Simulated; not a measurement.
## Single-point calculation of LiSnF6

- system: LiSnF6 (P312, 8 atoms in the cell)
- method: DFT, PBE, dispersion d3bj, plane waves, PAW, no spin polarisation

The structure derives from a Materials Project entry. Figures and captions count atoms from 1; the log counts them from 0 in places.

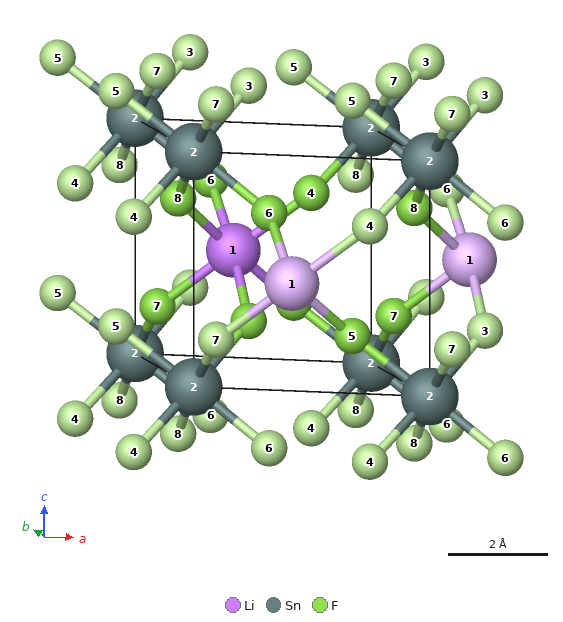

The structure (ball-and-stick view of the cell of the calculation, seen slightly off an axis; neighbours outside the cell are drawn fainter; atoms are numbered from 1 in the order of the input). Near neighbours in the crystal (not all of them lie inside the picture): Li has 6 F at 2.03 Å; Sn has 6 F at 2.00 Å; F has 1 Li at 2.03 Å and 1 Sn at 2.00 Å.

The input
```yaml
crystal:
  lattice:
    - [4.9756666977, 0.0, 0.0]
    - [-2.4878333488, 4.309053761, 0.0]
    - [0.0, 0.0, 4.8074754748]
  atoms:
    - { symbol: Li, position: [0.3333333333, 0.6666666667, 0.5] }
    - { symbol: Sn, position: [0.0, 0.0, 0.0] }
    - { symbol: F, position: [0.3154641343, 0.3320606869, 0.2457069699] }
    - { symbol: F, position: [0.6679393131, 0.6845358657, 0.7542930301] }
    - { symbol: F, position: [0.6679393131, -0.0165965526, 0.2457069699] }
    - { symbol: F, position: [0.3154641343, -0.0165965526, 0.7542930301] }
    - { symbol: F, position: [0.0165965526, 0.6845358657, 0.2457069699] }
    - { symbol: F, position: [0.0165965526, 0.3320606869, 0.7542930301] }
basis:
  ecutwfc: "300 eV"
kpoints:
  mp_grid: { grid: [6, 6, 6] }
hamiltonian:
  xc: pbe
  dispersion: d3bj
scf:
  occupations: { method: tetrahedron_uncorrected }
  mixing: { algorithm: anderson, beta: 0.1, ndim: 4 }
output:
  forces: true
  eigenvalues: true
  stress: true
```

Run as:
```bash
dft run input.yaml --threads 2 --pin off --max-ram 5120MiB --backend cpu --events-out ev --progress --plain --runs-dir out
```

Log
```
Warning: basis.ecutwfc = 300 eV is below the records' recommended 420 eV, and the density's cutoff is lower with it unless basis.ecutrho_ratio is high enough to keep the records' density cutoff: compare with a run at a higher cutoff
Engine: dft, aarch64-unknown-linux-gnu
Pseudopotentials: kind: paw
Pseudopotential: Li, paw, valence charge 3, recommended cutoff 420 eV (normal), Li.paw
Pseudopotential: Sn, paw, valence charge 14, recommended cutoff 420 eV (normal), Sn.paw
Pseudopotential: F, paw, valence charge 7, recommended cutoff 420 eV (normal), F.paw
Functional definition: PBE
  parameter kappa = 0.804
  parameter beta = 0.06672455060314922
  exchange = pbe_x(kappa = kappa, mu = beta*pi^2/3)
  correlation = pbe_c(beta = beta)
Crystal: 8 atoms, lattice volume = 103.074 Å³
Basis set: ecut = 300 eV, 1207 PW (Γ), exchange–correlation on 60×60×60 points (8 copies of the dense FFT grid, shifted against one another)
Bands: 38, of which v1, the nominal top of the filled ones, is band 30 counted from 1 (29 counted from 0)
Symmetry: 6 space group operations
Space group: P312 (ITA 149), of the structure as read, at distance tolerance 4.7e-5 Å
k-points: 34 of 216 (time reversal used)
Non-local potential: Li, projectors of the file, l = 0: 3, l = 1: 2, l = 2: 1
Non-local potential: Sn, projectors of the file, l = 0: 2, l = 1: 2, l = 2: 2, l = 3: 2
Non-local potential: F, projectors of the file, l = 0: 2, l = 1: 2, l = 2: 1
PAW form: soft (Blöchl's): semilocal exchange-correlation on the pseudo side does not see the compensation charge
PAW one-centre angular grid: Li, 110 points (default); XC on 64 Gauss nodes
PAW one-centre angular grid: Sn, 590 points (default); XC on 64 Gauss nodes
PAW one-centre angular grid: F, 110 points (default); XC on 64 Gauss nodes
Initial density: superposition of atomic densities (neutral atoms: chi_scale 0, normalization atom), corrected by the library's trained network
Initial wavefunctions: pseudopotential atomic-orbital guess
Functional: x = pbe(κ = 0.804, μ = 0.2195149727645171), c = pbe(β = 0.06672455060314922)
SCF iter   1: F=—  HF=-11076.569012 eV  |F-HF|=—  |Δ(HF+E_count)|=         —  Δρ=2.94e-2  dr2=1.91e-1  ethr=1.77e-3  ⟨swp⟩=6.1  Hψ=5916  notcnv=0  defer=1
preconditioner: auto → Kerker (q_TF=auto, 2.486 Å⁻¹)  [metal: no gap  n_scr=20 (ndim 4)  ℏωp=27.6 eV  f_vac=0.124]
SCF iter   2: F=—  HF=-11076.552331 eV  |F-HF|=—  |Δ(HF+E_count)|=   1.67e-2  Δρ=2.53e-2  dr2=1.31e-1  ethr=3.24e-4  ⟨swp⟩=1.0  Hψ=1565  notcnv=0  defer=35  κ⁻¹=1.0e0(r=1)
SCF iter   3: F=—  HF=-11076.529757 eV  |F-HF|=—  |Δ(HF+E_count)|=   2.26e-2  Δρ=8.91e-3  dr2=1.73e-2  ethr=2.23e-4  ⟨swp⟩=2.2  Hψ=1980  notcnv=0  defer=60  κ⁻¹=1.2e-5(r=2)
SCF iter   4: F=—  HF=-11076.535600 eV  |F-HF|=—  |Δ(HF+E_count)|=   5.84e-3  Δρ=4.36e-3  dr2=3.21e-3  ethr=2.92e-5  ⟨swp⟩=2.8  Hψ=1698  notcnv=0  defer=127  κ⁻¹=7.2e-6(r=3)
SCF iter   5: F=—  HF=-11076.535870 eV  |F-HF|=—  |Δ(HF+E_count)|=   2.70e-4  Δρ=5.46e-4  dr2=1.23e-4  ethr=5.45e-6  ⟨swp⟩=2.0  Hψ=1922  notcnv=0  defer=127  κ⁻¹=4.5e-6(r=3)
SCF iter   6: F=—  HF=-11076.535943 eV  |F-HF|=—  |Δ(HF+E_count)|=   7.32e-5  Δρ=3.18e-4  dr2=1.05e-4  ethr=2.09e-7  ⟨swp⟩=3.0  Hψ=2387  notcnv=0  defer=127  κ⁻¹=2.4e-3(r=3)
SCF iter   7: F=—  HF=-11076.535940 eV  |F-HF|=—  |Δ(HF+E_count)|=   3.39e-6  Δρ=1.69e-4  dr2=2.12e-5  ethr=1.77e-7  ⟨swp⟩=2.0  Hψ=1894  notcnv=0  defer=127  κ⁻¹=2.1e-2(r=3)
SCF iter   8: F=—  HF=-11076.535504 eV  |F-HF|=—  |Δ(HF+E_count)|=   4.36e-4  Δρ=1.57e-4  dr2=1.87e-5  ethr=3.59e-8  ⟨swp⟩=2.2  Hψ=1969  notcnv=0  defer=127  κ⁻¹=2.7e-3(r=3)
SCF iter   9: F=—  HF=-11076.535505 eV  |F-HF|=—  |Δ(HF+E_count)|=   1.08e-6  Δρ=1.01e-4  dr2=8.81e-6  ethr=3.17e-8  ⟨swp⟩=2.0  Hψ=2092  notcnv=0  defer=127  κ⁻¹=1.1e-3(r=3)
SCF iter  10: F=—  HF=-11076.535504 eV  |F-HF|=—  |Δ(HF+E_count)|=   1.08e-6  Δρ=6.68e-5  dr2=3.29e-6  ethr=1.49e-8  ⟨swp⟩=3.0  Hψ=2403  notcnv=0  defer=127  κ⁻¹=2.5e-3(r=3)
SCF iter  11: F=—  HF=-11076.535504 eV  |F-HF|=—  |Δ(HF+E_count)|=   1.07e-7  Δρ=5.47e-5  dr2=2.98e-6  ethr=5.58e-9  ⟨swp⟩=2.0  Hψ=1276  notcnv=0  defer=127  κ⁻¹=8.2e-4(r=3)
SCF iter  12: F=—  HF=-11076.535503 eV  |F-HF|=—  |Δ(HF+E_count)|=   1.87e-7  Δρ=3.18e-5  dr2=2.12e-6  ethr=5.05e-9  ⟨swp⟩=2.0  Hψ=2092  notcnv=0  defer=127  κ⁻¹=2.0e-3(r=3)
SCF iter  13: F=—  HF=-11076.535503 eV  |F-HF|=—  |Δ(HF+E_count)|=   7.30e-8  Δρ=3.11e-5  dr2=1.75e-6  ethr=3.59e-9  ⟨swp⟩=2.0  Hψ=1284  notcnv=0  defer=127  κ⁻¹=6.8e-4(r=3)
SCF iter  14: F=-11076.535502 eV  HF=-11076.535502 eV  |F-HF|=1.31e-7  |Δ(HF+E_count)|=   1.01e-6  Δρ=1.56e-5  dr2=6.57e-8  ethr=1.69e-10  ⟨swp⟩=5.9  Hψ=6652  notcnv=0
SCF 1 converged in 14 iterations: F = -11076.535502 eV  dr2 = 6.57e-8
  greatest PAW one-centre occupation: 0.999 electrons in one spin orbital (limit 2), on the Li atom at site 0 (counted from 0), in its partial waves of l = 0
```

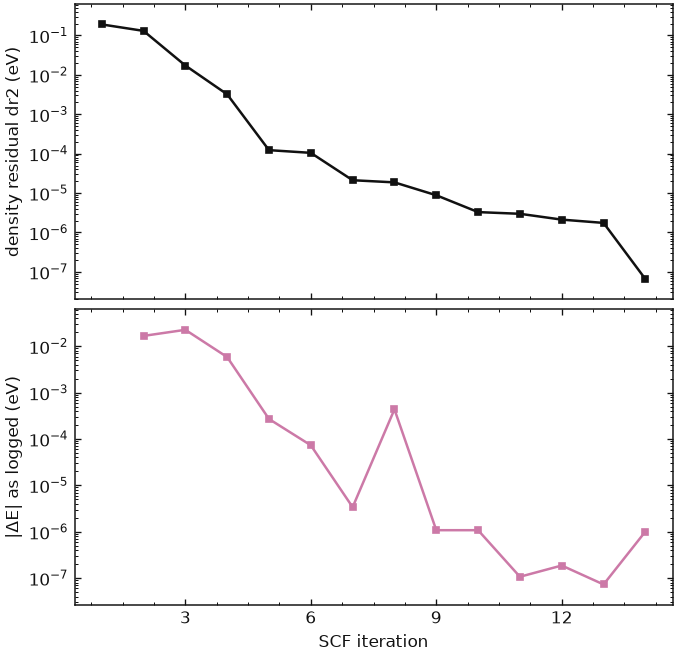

Convergence of the self-consistent field: density residual dr2 and size of the energy change against the SCF iteration. The residual falls at every step.

```
SCF converged after 14 iterations
Stability not checked: this state was not tested for a lower state beside it, because the mixer in use, unlike msr1, does not test its closes by its own steps (another_mixer; see scf.mixing.algorithm and scf.lower_state_search)
Free energy (F): -11076.535502 eV
Harris-Foulkes:  -11076.535502 eV  (|F-HF|=1.31e-7)
Internal energy: -11076.527221 eV  (E = F + TS)
E sigma→0 (E₀):  -11076.535502 eV
Entropy (-TS):   -0.008281 eV (-1.035 meV/atom)
Fermi energy:    0.092198 eV
--- Per-component energies (eV) ---
  E_band       = -542.306491
  E_kinetic    = 1474.859890
  E_local      = -4992.474005  (includes V_loc(G=0)·N_el)
  E_nonlocal   = 350.298250
  E_hartree    = 2062.385448
  E_xc         = -872.898431
  E_vxc        = -725.319628  (∫ρ·V_xc dr)
  E_paw        = -5363.710899  (= ΣΔE_a)
  E_vpaw       = -774.508753  (= ΣTr[D̂ρ^β])
  E_aug_tail   = 0.067003  (compensation charges beyond the density's cutoff)
  E_ewald      = -3734.284389
  E_disp       = -0.770089  (pairwise vdW)
  E_smearing   = -0.008281  (= −TS)
  E_closure    = -0.000000  (closes the sum)
  Σ components = -11076.535502   (vs F -11076.535502, Δ=0.00e0)
--- Forces (eV/Å), atoms counted from 1 ---
  atom   1  Li     0.00000000     0.00000000     0.00000000
  atom   2  Sn    -0.00000000    -0.00000000    -0.00000000
  atom   3  F      0.00523910     0.01628301     0.03549244
  atom   4  F     -0.01148195    -0.01267870    -0.03549244
  atom   5  F     -0.01672105    -0.00360431     0.03549244
  atom   6  F      0.01672105    -0.00360431    -0.03549244
  atom   7  F      0.01148195    -0.01267870     0.03549244
  atom   8  F     -0.00523910     0.01628301    -0.03549244
  max |Σ_I F_I| component: 1.39e-17 eV/Å
--- Stress (GPa, compression-positive) ---
        0.077386       0.000000      -0.000000
        0.000000       0.077386       0.000000
       -0.000000       0.000000       0.907899
  P = ⅓ Tr σ = 0.3542 GPa (3.542 kbar)
--- Band table (eV; the first three rows and the last of 34) ---
  k-point 0: bands = ["-40.3065", "-20.6014", "-20.6014", "-20.5059", "-19.8742", "-19.7309", "-19.7309", "-18.0916", "-18.0916", "-18.0897", "-17.0765", "-17.0765", "-4.9758", "-2.4326", "-2.4326", "-2.4231", "-1.8258", "-1.3418", "-1.3418", "-1.1305", "-0.8815", "-0.8815", "-0.5551", "-0.5551", "-0.5354", "0.0210", "0.0210", "0.0254", "0.0666", "0.0666", "5.5455", "11.5565", "12.3099", "12.3099", "12.3458", "15.3502", "15.7290", "15.7290"]
  k-point 1: bands = ["-40.3063", "-20.6109", "-20.5948", "-20.4803", "-19.9034", "-19.7386", "-19.7113", "-18.0917", "-18.0908", "-18.0882", "-17.0823", "-17.0685", "-4.9196", "-2.6326", "-2.4922", "-2.4701", "-1.7425", "-1.2858", "-1.2844", "-1.1114", "-1.0279", "-0.6414", "-0.5542", "-0.5451", "-0.3345", "-0.1939", "0.0197", "0.0219", "0.0929", "0.1119", "5.7334", "11.0743", "12.2215", "12.3471", "12.7840", "15.6727", "15.7539", "15.8943"]
  k-point 2: bands = ["-40.3063", "-20.6194", "-20.6032", "-20.4119", "-19.9794", "-19.7313", "-19.7041", "-18.0918", "-18.0910", "-18.0870", "-17.0828", "-17.0692", "-4.7982", "-2.8388", "-2.7337", "-2.6118", "-1.5158", "-1.3810", "-1.3574", "-1.0420", "-0.8067", "-0.6395", "-0.5980", "-0.5804", "-0.3464", "-0.2378", "0.0046", "0.0149", "0.1409", "0.1496", "6.1207", "10.4760", "12.1485", "12.2739", "13.2757", "15.4417", "15.9847", "16.1672"]
  k-point 33: bands = ["-40.3065", "-20.6358", "-20.6049", "-20.2343", "-19.9441", "-19.8665", "-19.7751", "-18.0942", "-18.0886", "-18.0858", "-17.0990", "-17.0736", "-4.7901", "-2.7726", "-2.6691", "-2.5638", "-1.5202", "-1.4778", "-1.2810", "-1.1280", "-0.9750", "-0.6346", "-0.5350", "-0.4780", "-0.3370", "-0.3099", "-0.1809", "0.0689", "0.0881", "0.0971", "6.7869", "10.7477", "10.8875", "12.0675", "14.8127", "15.0073", "15.6520", "15.8610"]
```

Key numbers

```tsv
quantity	value
outcome	converged
space group (tolerance 0.01 Å)	P312 (149)
electrons treated	59
free energy	−11076.5355 eV
Fermi energy	0.092 eV
gap on the k-point mesh	none (metallic)
pressure	0.35 GPa
largest force (length of the vector)	0.039 eV/Å
hardware	2 threads of Arm Neoverse V2, 24 GiB of memory available, shared host
wall time	4.9 s (CPU time 9.6 s)
peak memory	0.33 GiB
```

Remarks

Settings chosen away from the usual ones: basis.ecutwfc set to 300 eV (from 420); scf.occupations.width removed; scf.occupations.method set to tetrahedron_uncorrected (from gaussian); scf.mixing.algorithm set to anderson; scf.mixing.beta set to 0.1; scf.mixing.ndim set to 4. These settings are looser than, or depart from, a standard set-up, so the numbers are not reference values for this system. Warnings of the run: the cutoff is below the recommended one. The cell holds an odd number of electrons but the run has no spin polarisation, so it comes out as a metal.
